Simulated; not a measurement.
# Band structure of MgS

MgS, hexagonal, space group P6₃mc (No. 186), a = 3.984 Å and c = 6.356 Å. These bands were taken from an LDA calculation by the program (a plane-wave cutoff of 420 eV and 6 × 6 × 4 k-points). Dots are the computed points. Zero is the top of the valence band.

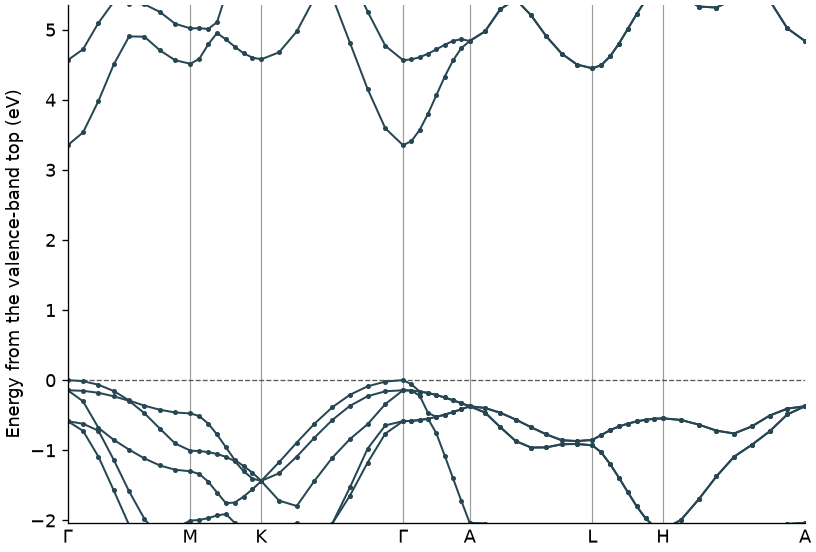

## Exercises

1. Where on the path does the valence band peak?
2. Where is the bottom of the conduction band?
3. Is the gap on this path direct, and how large is it?

## Answers

1. At Γ.
2. At Γ.
3. Direct, 3.35 eV.

LDA as a rule gives too small a gap, so the measured one is probably larger. This is not the usual form of MgS, which has the space group Fm3̄m.

Wall times of the underlying runs (LDA, MgS, 4 atoms, k-mesh 6×6×4, cutoff 420 eV), all on 4 threads of Arm Neoverse V1, shared host:

| run | dense mesh | wall time |
| --- | --- | --- |
| relaxation of atoms | – | 2.1 s |
| SCF, dense-mesh levels and bands, from a saved state | 18×18×10 | 11 s |
